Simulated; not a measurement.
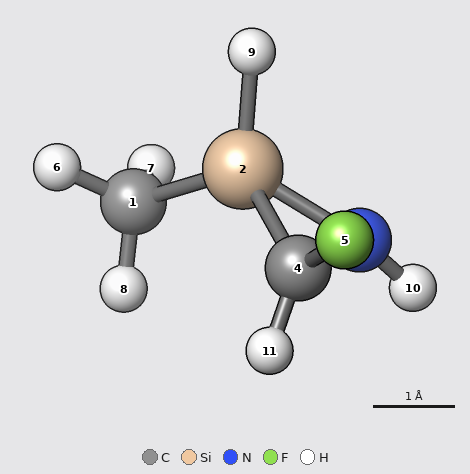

**Figure 1.** The structure as given in the input (ball-and-stick view, seen at a tilt; atoms are numbered from 1 in the order of the input).

**Single-point calculation of C2H6FNSi**

C2H6FNSi, SMILES C[SiH]1NC1F, computed with RKS revPBE0-d4/def2-SVPD.

The geometry comes from this level: PBE0-D4/def2-TZVP. Figures and captions count atoms from 1; the log counts them from 0 in places.

**Input**
```yaml
crystal:
  periodic: [false, false, false]
  atoms:
    - {symbol: C, position_ang: [-0.716745, 0.583211, -1.492204]}
    - {symbol: Si, position_ang: [0.563837, -0.091964, -0.328157]}
    - {symbol: N, position_ang: [0.168475, -1.201507, 0.897391]}
    - {symbol: C, position_ang: [0.428142, 0.053396, 1.511884]}
    - {symbol: F, position_ang: [1.521719, 0.072077, 2.362379]}
    - {symbol: H, position_ang: [-0.358928, 1.504318, -1.959735]}
    - {symbol: H, position_ang: [-0.926104, -0.133316, -2.291253]}
    - {symbol: H, position_ang: [-1.649527, 0.796973, -0.967415]}
    - {symbol: H, position_ang: [1.878014, -0.282888, -0.984673]}
    - {symbol: H, position_ang: [-0.451023, -1.913030, 1.245399]}
    - {symbol: H, position_ang: [-0.392461, 0.555730, 2.027085]}
basis:
  gaussian: {orbitals: def2-SVPD}
hamiltonian: {xc: {name: revPBE0}, dispersion: d4, pseudopotentials: {relativity: none}}
scf: {lower_state_search: full}
output: {forces: true}
```

Machine: 4 threads of INTEL XEON PLATINUM @ 2.30GHz, 23 GiB of memory available, shared host.

Run as:
```bash
dft run in.yaml --threads 4 --pin off --events-out ev --progress --plain --max-ram 10444MiB
```

**The program's output**
```
Functional definition: revPBE0
  name "revPBE0"
  cite "Zhang & Yang, Phys. Rev. Lett. 80, 890 (1998) doi:10.1103/PhysRevLett.80.890"
  cite "Adamo & Barone, J. Chem. Phys. 110, 6158 (1999) doi:10.1063/1.478522"
  cite "Perdew, Burke & Ernzerhof, Phys. Rev. Lett. 77, 3865 (1996) doi:10.1103/PhysRevLett.77.3865"
  parameter a = 0.25
  parameter kappa = 1.245
  parameter beta = 0.06672455060314922
  exchange = (1 - a)*pbe_x(kappa = kappa, mu = beta*pi^2/3) + a*exact_x
  correlation = pbe_c(beta = beta)
1327 factors; their error is unknown
mean field evaluation 1: about -14236.8322 eV, gradient 5.9e1 eV
mean field evaluation 2: about -14231.1566 eV, gradient 7.6e1 eV
mean field evaluation 4: about -14244.3430 eV, gradient 3.6e0 eV
mean field evaluation 8: about -14244.3716 eV, gradient 4.3e-2 eV
mean field evaluation 16: about -14244.4365 eV, gradient 1.9e-4 eV
mean field -14244.43650253 eV, -523.4733862421 hartree, gradient 9.9e-6 eV, S^2 0.000000; 0 other end points of the search recorded, 0 dependent functions left out
the calculation of the forces begins
reference -14244.43654936 eV, -523.4733879631 hartree; 24, 24 occupied and 131, 131 virtual orbitals, 1327 factors
Total energy: -14244.92956622 eV, -523.4915059984 hartree
Atom 0 at    -0.716745     0.583211    -1.492204 Å, force     0.055914    -0.022202     0.067999 eV/Å
Atom 1 at     0.563837    -0.091964    -0.328157 Å, force     0.252233     0.323249    -0.608187 eV/Å
Atom 2 at     0.168475    -1.201507     0.897391 Å, force    -0.099725    -0.314313     0.410615 eV/Å
Atom 3 at     0.428142     0.053396     1.511884 Å, force     0.036788    -0.068023     0.040162 eV/Å
Atom 4 at     1.521719     0.072077     2.362379 Å, force     0.190895     0.020195     0.138546 eV/Å
Atom 5 at    -0.358928     1.504318    -1.959735 Å, force     0.076452     0.228139    -0.117610 eV/Å
Atom 6 at    -0.926104    -0.133316    -2.291253 Å, force    -0.059575    -0.172602    -0.196761 eV/Å
Atom 7 at    -1.649527     0.796973    -0.967415 Å, force    -0.240836     0.054328     0.118937 eV/Å
Atom 8 at     1.878014    -0.282888    -0.984673 Å, force     0.111894    -0.008972    -0.035847 eV/Å
Atom 9 at    -0.451023    -1.913030     1.245399 Å, force    -0.113399    -0.174965     0.048290 eV/Å
Atom 10 at    -0.392461     0.555730     2.027085 Å, force    -0.210641     0.135165     0.133855 eV/Å
Dipole moment:    -0.543052     0.015264    -0.481387 e Å
```

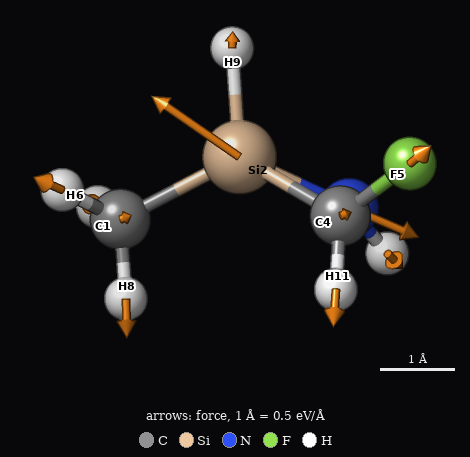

**Figure 2.** Forces on the atoms as orange arrows (ball-and-stick view, seen at a tilt; atoms are numbered from 1 in the order of the input). The largest act on Si2 (0.73 eV/Å); N3 (0.53 eV/Å); H11 (0.28 eV/Å); H7, H8 (0.27 eV/Å), among others. The geometry is not a stationary point of this energy.

**Results in brief**

- outcome: converged
- total energy: −14244.9296 eV
- mean-field energy: −14244.4365 eV
- dispersion energy: −0.4930 eV
- SCF solution under orbital rotations: stable
- largest force (length of the vector): 0.733 eV/Å
- dipole moment: 3.49 D
- wall time: 1.2 s (CPU time 4.4 s)
- peak memory: 0.38 GiB

Hardware used: 4 threads of Intel Xeon Platinum 8581C. The machine was shared, and the program was a development build.
